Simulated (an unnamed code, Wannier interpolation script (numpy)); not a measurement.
# Strain and the Hall conductivities of Fe, part 2 of 2

How sensitive is the Hall response of Fe to the lattice?

unnamed code; PBEsol, plane waves, spinors with spin–orbit coupling; Wannier interpolation.

So far. Step 5 (The state with spin–orbit coupling, the unnamed code): The run ends ferromagnetic, in the typed pattern. Step 6 (Wannier functions): The run wrote the overlaps, projections and energies for the next step.

The database entry behind the starting cell differs from later determinations by our own check (an axis about 0.7 % long against later determinations), so it need not match the best structure at ambient conditions.

**7. Berry-phase sums**

Level of this step: Wannier interpolation of PBEsol plane-wave DFT on spinors with spin-orbit coupling, norm-conserving fully relativistic potentials; rigid bands, intrinsic parts; majority spin along the axis (Wannier interpolation script (numpy)).

The script again builds its own model from the overlaps and sums it.

Contents of berry.in:

```
seed = w
model = projections
fermi_energy = 17.12304
temperature = 300
threads = 2
electrons = 8
moments = 0.000 0.000 2.263
meshes = 28 28 28  56 56 56  91 91 91
reduce_mesh = true
outer_window = 8.79 61.13
frozen_window = 8.79 20.12
subspace_iterations = 15
spread_steps = 150
start = atomic
broadening = 0.1
plane = -0.5 -0.5 -0.0  1 0 0  0 1 0
plane_points = 61
node_window = 0.2
node_mesh = 14
tight_binding_limit = true
bands_file = bands.tsv
path = 0 0 0  0 -0 0.5  0.25 0.25 0.25  -0 0.5 0  0 0 0  0.5 0.5 -0.5
check_window = 1.5
```

Launch:

```
$ python berry.py berry.in
```

Numbers of over 12 decimals in the logs are rounded to 6 here.

The program printed:

```text
Wannier interpolation of Berry-phase quantities

 bands 44, functions 18, k-points 343 (7 7 7), neighbours 12
 states in the outer window: 28 to 35; frozen: 10 to 12
 subspace: Omega_I = 10.8645 A^2 after 15 iterations; least singular value of the projections 7.70e-02; spread descent 15 steps; share on the trial orbitals 0.9913
 total spread 17.6606 A^2
   n      centre (A)                     spread (A^2)
   1    0.0000    0.0000    0.0000     1.4084
   2    0.0000    0.0000    0.0000     1.4480
   3    0.0000    0.0000    0.0000     1.6373
   4    0.0000    0.0000    0.0000     1.7024
   5    0.0000    0.0000    0.0000     1.6256
   6    0.0000    0.0000    0.0000     1.6824
[...]
sums are averaged over 16 operations of the point group (8 with time reversal)
 Fermi level of the model for 8 electrons at 300 K: 17.1086 eV (-14 meV from the typed one)

 bands on the path within 1.5 eV of the Fermi level: miss against the run's own, r.m.s. 11.2 meV, largest 55 meV (735 levels)
 model ready after 20 s

 anomalous Hall conductivity at the Fermi level (S/cm)
   mesh            T = 0: yz          zx          xy    |  T: yz          zx          xy       seconds   points summed
   28   28   28          0.0         0.0      -594.3  |         0.0         0.0      -544.3      10.7     21952
   56   56   56          0.0         0.0     -1268.9  |         0.0         0.0      -485.2      10.0     20237
   91   91   91          0.0         0.0      -655.5  |         0.0         0.0      -662.7      33.7     67228
 mesh 28 28 28: spin Hall z:xy x:yz y:zx     118.8     658.5     587.5; orbital    2205.9    2121.8    2021.3; Nernst   0.000   0.000  -0.894
 mesh 56 56 56: spin Hall z:xy x:yz y:zx     269.6    1014.8     840.4; orbital    2453.1    2184.0    2301.1; Nernst   0.000   0.000   9.776
 mesh 91 91 91: spin Hall z:xy x:yz y:zx     150.8     603.4     675.9; orbital    2242.4    2191.7    2064.9; Nernst   0.000   0.000  -0.930
 without the off-diagonal position elements, mesh 56 56 56, at T:         0.0         0.0      -480.2
 largest part removed by the averaging on the shifted mesh 28 28 28 (noise of model and mesh): ahc 17, shc 340, ohc 45

 at the Fermi level, T = 300 K: states below 8.000, density of states 1.159 /eV a cell
 anomalous Nernst conductivity yz zx xy (A/(m K)):     0.000     0.000    -0.930
 plasma energies xx yy zz (eV):    6.200    6.200    6.145
 spin moment of the model (muB):    0.000    0.000    2.330
 orbital moment about the atoms (muB):   0.0000   0.0000   0.0542
 spin Hall conductivity ((hbar/e) S/cm); rows current, columns field
   x         0.0        0.0        0.0
             0.0        0.0      603.4
             0.0     -675.9        0.0
   y         0.0        0.0     -603.4
             0.0        0.0        0.0
           675.9        0.0        0.0
   z         0.0      150.8        0.0
          -150.8        0.0        0.0
             0.0        0.0        0.0
 orbital (atom-centred) Hall conductivity ((hbar/e) S/cm); rows current, columns field
   x         0.0        0.0        0.0
             0.0        0.0     2191.7
             0.0    -2064.9        0.0
   y         0.0        0.0    -2191.7
             0.0        0.0        0.0
          2064.9        0.0        0.0
   z         0.0     2242.4        0.0
         -2242.4        0.0        0.0
             0.0        0.0        0.0
[...]
curvature map on 61 x 61 points: largest |Omega| x y z (A^2)       12.5       12.5       11.9

 touching points of neighbouring bands within 0.2 eV: 17 found (6 s; the search isn't exhaustive)
    k (fractional)              lower band  E-EF (eV)  Chern number
   0.3960  -0.3960   0.2205        7      -0.148 line or unresolved
  -0.3960   0.3960   0.2205        7      -0.148 line or unresolved
   0.2529  -0.2529  -0.4654        7       0.131 line or unresolved
  -0.2529   0.2529  -0.4654        7       0.131 line or unresolved
  -0.4450   0.4450  -0.2467        7       0.074 line or unresolved
   0.4450  -0.4450  -0.2467        7       0.074 line or unresolved
  -0.4784   0.4784  -0.4338        5      -0.185 line or unresolved
   0.2555  -0.2555   0.4795        7       0.156 line or unresolved
  -0.2555   0.2555   0.4795        7       0.156 line or unresolved
   0.0086  -0.0086   0.0873        9       0.060 line or unresolved
   0.0880  -0.0880   0.0212        9       0.060 line or unresolved
  -0.0880   0.0880   0.0212        9       0.060 line or unresolved
  -0.4467  -0.4467   0.4467        6      -0.093       +1
  -0.4481   0.4481   0.2478        7       0.084 line or unresolved
   0.4481  -0.4481   0.2478        7       0.084 line or unresolved
   0.0224  -0.0224  -0.0881        9       0.060 line or unresolved
  -0.2010  -0.2010   0.2010        9       0.128       -1

 done after 89 s
```

The job ended after 90 s (2 threads of Arm Neoverse N1, shared host; peak memory 0.63 GiB).

The model follows the run's bands within 1.5 eV of the Fermi energy to 11 meV r.m.s. and 55 meV at worst, inside the 50 and 400 meV that were set as limits.

On the meshes from coarse to fine the Hall conductivity along the spin axis at 300 K reads -544, -485 and -663 S/cm. The last step changes it by about 27 %, so the sum is not converged.

On the meshes from coarse to fine the spin Hall component z:xy at 300 K reads 119, 270 and 151 (hbar/e) S/cm. The last step changes it by about 79 %, so the sum is not converged.

**8. The other members**

The remaining members follow the same steps, on meshes that follow the cell. Their meshes and the values on the three meshes of the zone sum are listed; a run whose values don't stand shows the reason.

| run | SCF mesh | Wannier mesh | finest sum | net moment (μB) | Hall value where the run is magnetic, else spin Hall, on the three meshes |
| --- | --- | --- | --- | --- | --- |
| axial strain +0.080 | 10×10×10 | 7×7×7 | 91×91×91 | 2.38 | -848, -993, -834 |
| axial strain -0.040 | 10×10×10 | 7×7×7 | 91×91×91 | 2.34 | -725, -704, -789 |
| volume strain -0.030 | 10×10×10 | 7×7×7 | 91×91×91 | 2.18 | -681, -929, -763 |

**9. Trends**

| run | Hall conductivity along the spin axis (S/cm) | spin Hall conductivity ((hbar/e) S/cm) | miss along the path near the Fermi energy, r.m.s. (eV) | core-minutes |
| --- | --- | --- | --- | --- |
| unstrained | -764 | 93 | 0.00700 | 9.5 |
| axial strain +0.020 | -663 | 151 | 0.0112 | 7.2 |
| axial strain +0.080 | -834 | 148 | 0.0196 | 7.0 |
| axial strain -0.040 | -789 | -7 | 0.00706 | 7.0 |
| volume strain -0.030 | -763 | 119 | 0.00620 | 6.8 |

The runs together. The anomalous Hall conductivity by shift of the Fermi energy, zero at the neutral filling:

```
shift of the Fermi energy (eV)  unstrained (S/cm)  axial strain +0.020 (S/cm)  axial strain +0.080 (S/cm)  axial strain -0.040 (S/cm)  volume strain -0.030 (S/cm)
                          -1.5                253                         334                         495                         147                          670
                          -1.0              -1301                        -779                       -1500                       -1505                        -1078
                          -0.5                276                       -98.2                        -262                         417                         17.8
                           0.0               -764                        -663                        -834                        -789                         -763
                           0.5               -400                        -451                        -598                        -385                         -422
                           1.0               -373                        -404                        -589                        -380                         -378
                           1.5               -465                        -441                        -138                        -340                         -453
```

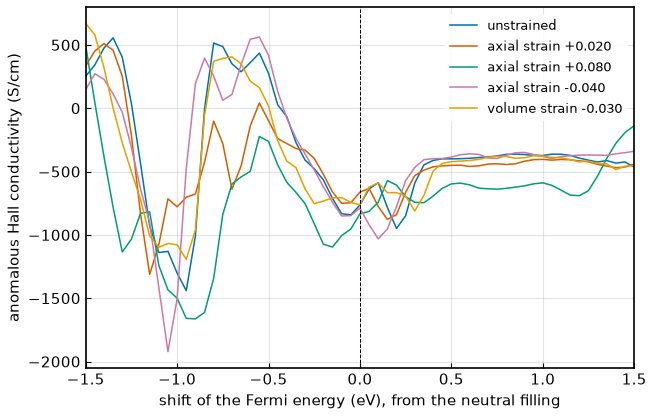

Anomalous Hall conductivity against shift of the Fermi energy.

**10. What came out**

```
Hall conductivity along the spin axis, unstrained           : -764 S/cm, in doubt
Hall conductivity along the spin axis, axial strain +0.020  : -663 S/cm, in doubt
Hall conductivity along the spin axis, axial strain +0.080  : -834 S/cm, in doubt
Hall conductivity along the spin axis, axial strain -0.040  : -789 S/cm, in doubt
Hall conductivity along the spin axis, volume strain -0.030 : -763 S/cm, in doubt
```

What this shows: The Hall conductivity along the spin axis spans -834 to -663, but some of these values are in doubt, so no trend is shown. In doubt for unstrained: the Hall value (not converged in the mesh) and the spin Hall value (not converged in the mesh; on the coarsest mesh the averaging over the point group removed a part that isn't small against it). In doubt for axial strain +0.020: the Hall value (not converged in the mesh) and the spin Hall value (not converged in the mesh; on the coarsest mesh the averaging over the point group removed a part that isn't small against it). In doubt for axial strain +0.080: the Hall value (not converged in the mesh) and the spin Hall value (not converged in the mesh; on the coarsest mesh the averaging over the point group removed a part that isn't small against it). In doubt for axial strain -0.040: the Hall value (not converged in the mesh) and the spin Hall value (on the coarsest mesh the averaging over the point group removed a part that isn't small against it). In doubt for volume strain -0.030: the Hall value (not converged in the mesh) and the spin Hall value (not converged in the mesh; on the coarsest mesh the averaging over the point group removed a part that isn't small against it). The net moments of the self-consistent runs, an atom, are 2.26 μB (unstrained), 2.29 μB (axial strain +0.020), 2.38 μB (axial strain +0.080), 2.34 μB (axial strain -0.040) and 2.18 μB (volume strain -0.030). The last mesh step of the sums reaches 178 S/cm, and differences under that aren't resolved. The key l_leaves_out is set in some of the runs alone, so the orbital Hall values in their logs rest on different operators. Some of the Wannier steps also ran the program's own minimisation, which adds to their cost and isn't used in the sums. Axial strain changes the main axis by the stated share at fixed volume. Only the intrinsic part is computed; wherever there are carriers, scattering adds side-jump and skew parts of either sign. The typed magnetic state was kept.

[Logs and program files are shortened in this print: banners, set-up blocks, solver, clock and traceback lines can be left out without a mark of their own.]

[Logs are printed without paths, hosts, clocks, repeated set-up lines and the standing remarks that a program may print on its own settings, such as how far it seeks lower states.]

[Hosts, paths, dates, database ids (printed as entryN), source tags and the programs' standing remarks are cut or masked in the printed files.]

[Where a cell is said to come from a database of computed structures, the database is the Materials Project.]

[Lattice constants of own cells that a recipe calls measured were typed without a cited source.]
